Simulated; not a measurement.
## Run report: TiCd, single-point calculation

System: TiCd (4 atoms in the cell).
Method: DFT, PBE, dispersion d3bj, plane waves, PAW, no spin polarisation.

The structure derives from an entry of the Crystallography Open Database. Figures and captions count atoms from 1; the log counts them from 0 in places.

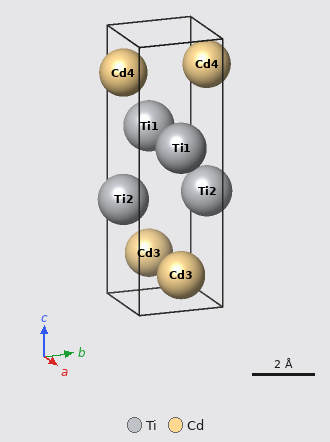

*The input geometry (spheres-only view of the cell of the calculation, seen slightly off an axis; atoms are numbered from 1 in the order of the input). An atom can appear more than once, as a periodic image.*

Summary:

| quantity | value |
| --- | --- |
| outcome | converged |
| space group (tolerance 0.01 Å) | P4/nmm (129) |
| electrons treated | 64 |
| free energy | −21510.6144 eV |
| Fermi energy | 14.588 eV |
| pressure | −3.22 GPa |
| largest force (length of the vector) | 0.009 eV/Å |
| hardware | 4 threads of Arm Neoverse V1, 24 GiB of memory available, shared host |
| wall time | 16 s (CPU time 61 s) |
| peak memory | 0.88 GiB |

Settings chosen away from the usual ones: basis.ecutwfc = "400 eV", scf.algorithm = "direct_min", hamiltonian.dispersion = "d3bj". Warnings of the run: the cutoff is below the recommended one.

Input:
```yaml
crystal:
  lattice:
    - [2.8936021085, 0.0, 0.0]
    - [0.0, 2.8936021085, 0.0]
    - [0.0, 0.0, 9.0184644424]
  atoms:
    - { symbol: Ti, position: [0.0, 0.5, 0.6083454754] }
    - { symbol: Ti, position: [0.5, 0.0, 0.3916545246] }
    - { symbol: Cd, position: [0.0, 0.5, 0.1349658454] }
    - { symbol: Cd, position: [0.5, 0.0, 0.8650341546] }
basis:
  ecutwfc: "400 eV"
  ecutrho_ratio: 4
kpoints:
  mp_grid: { grid: [12, 12, 4] }
hamiltonian:
  xc: pbe
  dispersion: d3bj
scf:
  occupations: { method: gaussian, width: 0.05 }
  algorithm: direct_min
output:
  forces: true
  stress: true
  write_density: true
  write_potential: true
  elf: true
  volumetric_format: npy
```

Launch command:
```bash
dft run input.yaml --threads 4 --pin off --max-ram 9216MiB --backend cpu --events-out ev --progress --plain --runs-dir out
```

Log:
```
Warning: basis.ecutwfc = 400 eV is below the records' recommended 420 eV, and the density's cutoff is lower with it unless basis.ecutrho_ratio is high enough to keep the records' density cutoff: compare with a run at a higher cutoff
Warning: basis.ecutrho_ratio = 4 (ecutrho = 1600 eV) is below the records' recommended 1680 eV
Engine: dft, aarch64-unknown-linux-gnu
Pseudopotentials: kind: paw
Pseudopotential: Ti, paw, valence charge 12, recommended cutoff 420 eV (normal), Ti.paw
Pseudopotential: Cd, paw, valence charge 20, recommended cutoff 420 eV (normal), Cd.paw
Functional definition: PBE
  parameter kappa = 0.804
  parameter beta = 0.06672455060314922
  exchange = pbe_x(kappa = kappa, mu = beta*pi^2/3)
  correlation = pbe_c(beta = beta)
Crystal: 4 atoms, lattice volume = 75.511 Å³
Basis set: ecut = 400 eV, 1377 PW (Γ), exchange–correlation on 40×40×120 points (8 copies of the dense FFT grid, shifted against one another)
Bands: 39, of which v1, the nominal top of the filled ones, is band 32 counted from 1 (31 counted from 0)
Symmetry: 16 space group operations
Space group: P4/nmm (ITA 129), of the structure as read, at distance tolerance 4.2e-5 Å
k-points: 84 of 576
Non-local potential: Ti, projectors of the file, l = 0: 3, l = 1: 2, l = 2: 3, l = 3: 1
Non-local potential: Cd, projectors of the file, l = 0: 3, l = 1: 2, l = 2: 2, l = 3: 1
PAW form: soft (Blöchl's): semilocal exchange-correlation on the pseudo side does not see the compensation charge
PAW one-centre angular grid: Ti, 590 points (default); XC on 64 Gauss nodes
PAW one-centre angular grid: Cd, 590 points (default); XC on 64 Gauss nodes
Initial density: superposition of atomic densities (neutral atoms: chi_scale 0, normalization atom), corrected by the library's trained network
Initial wavefunctions: pseudopotential atomic-orbital guess
Functional: x = pbe(κ = 0.804, μ = 0.2195149727645171), c = pbe(β = 0.06672455060314922)
SCF iter   1: F=—  HF=-21510.615426 eV  |F-HF|=—  |Δ(HF+E_count)|=         —  Δρ=4.90e-3  dr2=1.69e-2  ethr=1.77e-3  ⟨swp⟩=5.4  Hψ=12603  notcnv=0
preconditioner: auto → Kerker (q_TF=auto, 2.654 Å⁻¹)  [metal: Δε(μ)=0.034 eV  Ē_g=7.996 eV  σ=0.050 eV  W_gap=0.37  n_scr=26 (ndim 8)  ℏωp=24.2 eV  f_vac=0.000  D(μ)=2.14/eV (n_scr^D=10)]
SCF iter   2: F=—  HF=-21510.617959 eV  |F-HF|=—  |Δ(HF+E_count)|=   2.53e-3  Δρ=3.55e-3  dr2=1.04e-2  ethr=2.64e-5  ⟨swp⟩=4.0  Hψ=9910  notcnv=0
SCF iter   3: F=—  HF=-21510.614559 eV  |F-HF|=—  |Δ(HF+E_count)|=   3.40e-3  Δρ=6.50e-4  dr2=1.50e-3  ethr=1.62e-5  ⟨swp⟩=3.1  Hψ=7030  notcnv=0
iter 4 solved again at ethr=2.47e-9 eV; its pass at ethr=2.35e-6 eV (dr2=1.58e-6 eV) is discarded
SCF iter   4: F=—  HF=-21510.614364 eV  |F-HF|=—  |Δ(HF+E_count)|=   1.96e-4  Δρ=6.20e-5  dr2=2.09e-6  ethr=2.47e-9  ⟨swp⟩=4.6  Hψ=16819  notcnv=0
SCF iter   5: F=—  HF=-21510.614363 eV  |F-HF|=—  |Δ(HF+E_count)|=   8.13e-7  Δρ=1.01e-5  dr2=9.60e-8  ethr=2.47e-9  ⟨swp⟩=3.6  Hψ=6586  notcnv=0
SCF iter   6: F=-21510.614363 eV  HF=-21510.614363 eV  |F-HF|=3.79e-9  |Δ(HF+E_count)|=   3.17e-8  Δρ=2.25e-6  dr2=4.08e-9  ethr=1.50e-10  ⟨swp⟩=3.3  Hψ=6566  notcnv=0
SCF 1 converged in 6 iterations: F = -21510.614363 eV  dr2 = 4.08e-9
  Residual-converged pass: ⟨swp⟩=6.1  Hψ=13517  notcnv=0  max |occ|·‖R‖ = 9.7e-9 eV (tolerance 1.0e-8 eV)  dr2=4.68e-9  dr2_onsite=5.53e-10  max |Δocc| = 1.0e-9
  greatest PAW one-centre occupation: 1.000 electrons in one spin orbital (limit 2), on the Cd atom at site 3 (counted from 0), in its partial waves of l = 0
```

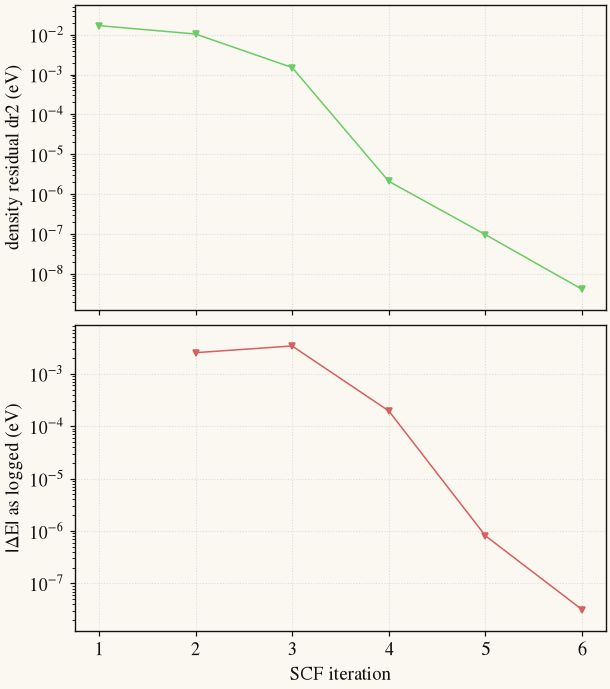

*Convergence of the self-consistent field: density residual dr2 and size of the energy change against the SCF iteration.*

The residual falls at every step.

```
SCF converged after 6 iterations
Stability not checked: this state was not tested for a lower state beside it, because a direct minimisation reached the state, and no test of it is asked (direct_minimisation; see scf.lower_state_search)
Free energy (F): -21510.614363 eV
Harris-Foulkes:  -21510.614363 eV  (|F-HF|=3.79e-9)
Internal energy: -21510.611625 eV  (E = F + TS)
E sigma→0 (E₀):  -21510.612994 eV
Entropy (-TS):   -0.002738 eV (-0.685 meV/atom)
Fermi energy:    14.588357 eV
--- Per-component energies (eV) ---
  E_band       = -1076.515407
  E_kinetic    = 1553.942427
  E_local      = -7915.618347  (includes V_loc(G=0)·N_el)
  E_nonlocal   = 79.599377
  E_hartree    = 3655.203810
  E_xc         = -550.371330
  E_vxc        = -689.890558  (∫ρ·V_xc dr)
  E_paw        = -10257.393445  (= ΣΔE_a)
  E_vpaw       = -1414.955050  (= ΣTr[D̂ρ^β])
  E_aug_tail   = 0.000456  (compensation charges beyond the density's cutoff)
  E_ewald      = -8073.861559
  E_disp       = -2.113013  (pairwise vdW)
  E_smearing   = -0.002738  (= −TS)
  E_closure    = 0.000000  (closes the sum)
  Σ components = -21510.614363   (vs F -21510.614363, Δ=0.00e0)
--- Forces (eV/Å), atoms counted from 1 ---
  atom   1  Ti     0.00000000     0.00000000    -0.00888940
  atom   2  Ti     0.00000000     0.00000000     0.00888940
  atom   3  Cd     0.00000000     0.00000000    -0.00477481
  atom   4  Cd     0.00000000     0.00000000     0.00477481
  max |Σ_I F_I| component: 1.73e-18 eV/Å
--- Stress (GPa, compression-positive) ---
       -3.295243       0.000000       0.000000
        0.000000      -3.295243       0.000000
        0.000000       0.000000      -3.070203
  P = ⅓ Tr σ = -3.2202 GPa (-32.202 kbar)
--- Band table (eV; the first three rows and the last of 84) ---
  k-point 0: bands = ["-88.3638", "-88.3624", "-49.3964", "-49.3964", "-49.3920", "-49.3920", "-49.3901", "-49.3734", "-42.3398", "-42.2313", "-18.7078", "-18.4394", "-18.4394", "-18.3404", "-18.2838", "-18.2838", "4.6563", "4.8704", "4.9567", "5.3448", "5.8862", "5.8862", "6.2213", "6.2616", "6.2616", "6.2995", "6.3871", "8.6471", "9.6954", "12.6248", "13.0988", "14.2163", "14.5811", "15.7899", "15.7899", "16.5835", "17.0505", "17.3485", "17.3485"]
  k-point 1: bands = ["-88.3638", "-88.3624", "-49.3964", "-49.3964", "-49.3920", "-49.3920", "-49.3901", "-49.3735", "-42.3398", "-42.2313", "-18.7078", "-18.4394", "-18.4394", "-18.3404", "-18.2838", "-18.2838", "4.6564", "4.8703", "4.9576", "5.3439", "5.8863", "5.8863", "6.2615", "6.2615", "6.2776", "6.2995", "6.3871", "8.2299", "10.3691", "12.3858", "13.0992", "13.9167", "14.5806", "15.7945", "15.7945", "16.5320", "17.0506", "17.3384", "17.3384"]
  k-point 2: bands = ["-88.3638", "-88.3624", "-49.3964", "-49.3964", "-49.3920", "-49.3920", "-49.3901", "-49.3735", "-42.3398", "-42.2313", "-18.7078", "-18.4394", "-18.4394", "-18.3404", "-18.2838", "-18.2838", "4.6565", "4.8702", "4.9585", "5.3430", "5.8863", "5.8863", "6.2615", "6.2615", "6.2995", "6.3431", "6.3871", "7.9489", "11.2365", "11.7658", "13.0996", "13.6900", "14.5800", "15.7991", "15.7991", "16.5024", "17.0506", "17.3283", "17.3283"]
  k-point 83: bands = ["-88.3566", "-88.3566", "-49.4448", "-49.4448", "-49.4381", "-49.4381", "-49.3734", "-49.3734", "-42.2000", "-42.2000", "-18.8113", "-18.8113", "-18.5579", "-18.5579", "-18.4415", "-18.4415", "4.8703", "4.8703", "5.0959", "5.0959", "5.7985", "5.7985", "6.1589", "6.1589", "6.7900", "6.7900", "12.4286", "12.4286", "13.3874", "13.3874", "14.4035", "14.4035", "16.6346", "16.6346", "17.1975", "17.1975", "17.6250", "17.6250", "18.1971"]
```

File rho_z.tsv:
```
# z_ang	rho[e/angstrom^3]
# format = dft-planar-average/11
# lattice	2.893602109	0.000000000	0.000000000
# lattice	0.000000000	2.893602109	0.000000000
# lattice	0.000000000	0.000000000	9.018464442
# sites	4
# site	22	0.000000000	1.446801054	5.486342039
# site	22	1.446801054	0.000000000	3.532122404
# site	48	0.000000000	1.446801054	1.217184678
# site	48	1.446801054	0.000000000	7.801279765
0.000000	1.599888e-1
0.150308	1.736847e-1
0.300615	2.240611e-1
0.450923	3.492466e-1
0.601231	6.186993e-1
0.751539	1.082461e0
0.901846	1.686115e0
1.052154	2.238008e0
1.202462	2.492961e0
1.352770	2.321151e0
1.503077	1.812651e0
1.653385	1.204231e0
1.803693	7.086908e-1
1.954001	4.069747e-1
2.104308	2.611342e-1
2.254616	1.983936e-1
2.404924	1.736350e-1
2.555232	1.744918e-1
2.705539	2.101707e-1
2.855847	3.221192e-1
3.006155	5.516151e-1
3.156463	8.655406e-1
3.306770	1.155731e0
3.457078	1.322791e0
3.607386	1.328345e0
3.757694	1.173117e0
3.908001	8.970380e-1
4.058309	5.989159e-1
4.208617	3.837328e-1
4.358924	2.822521e-1
4.509232	2.576121e-1
4.659540	2.822521e-1
4.809848	3.837328e-1
4.960155	5.989159e-1
5.110463	8.970380e-1
5.260771	1.173117e0
5.411079	1.328345e0
5.561386	1.322791e0
5.711694	1.155731e0
5.862002	8.655406e-1
6.012310	5.516151e-1
6.162617	3.221192e-1
6.312925	2.101707e-1
6.463233	1.744918e-1
6.613541	1.736350e-1
6.763848	1.983936e-1
6.914156	2.611342e-1
7.064464	4.069747e-1
7.214772	7.086908e-1
7.365079	1.204231e0
7.515387	1.812651e0
7.665695	2.321151e0
7.816003	2.492961e0
7.966310	2.238008e0
8.116618	1.686115e0
8.266926	1.082461e0
8.417233	6.186993e-1
8.567541	3.492466e-1
8.717849	2.240611e-1
8.868157	1.736847e-1
```

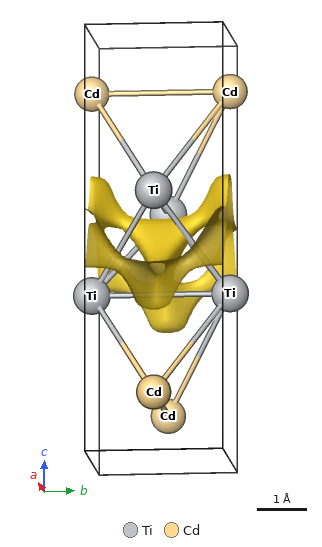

*Isosurface of the ELF at 0.5 (yellow), seen at an oblique angle. Only the valence region is drawn (cores and ρ < 0.01 e/Å³ removed). Sticks mark near contacts. The outline is the cell set on symmetry axes.*

Profiles from the grid: Ti–Ti (2.83 Å): the ELF is about 0.25 at the midpoint (no shared electron pair). Cd–Cd (2.89 Å): the ELF is about 0.20 at the midpoint (no shared electron pair). Core electrons are frozen (PAW), so the fields are smoothed inside the atomic spheres.

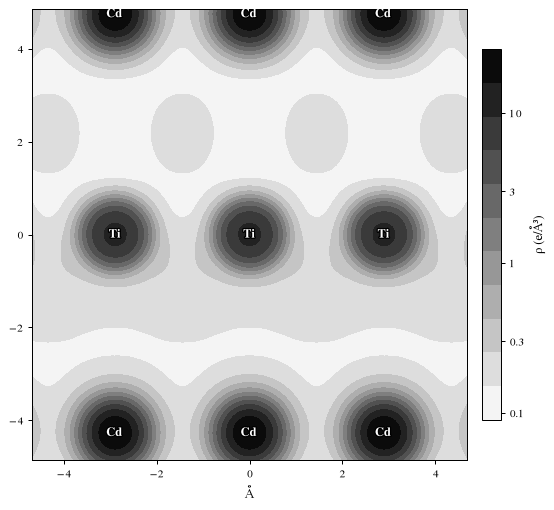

*Valence pseudo-density on the (010) plane of the conventional cell.*

Cd–Cd (2.89 Å): ρ is about 0.22 e/Å³ halfway. Ti–Ti (2.89 Å): the density is about 0.19 e/Å³ at the midpoint. Away from the nuclei the density in this plane falls to 0.09 e/Å³ at its lowest.
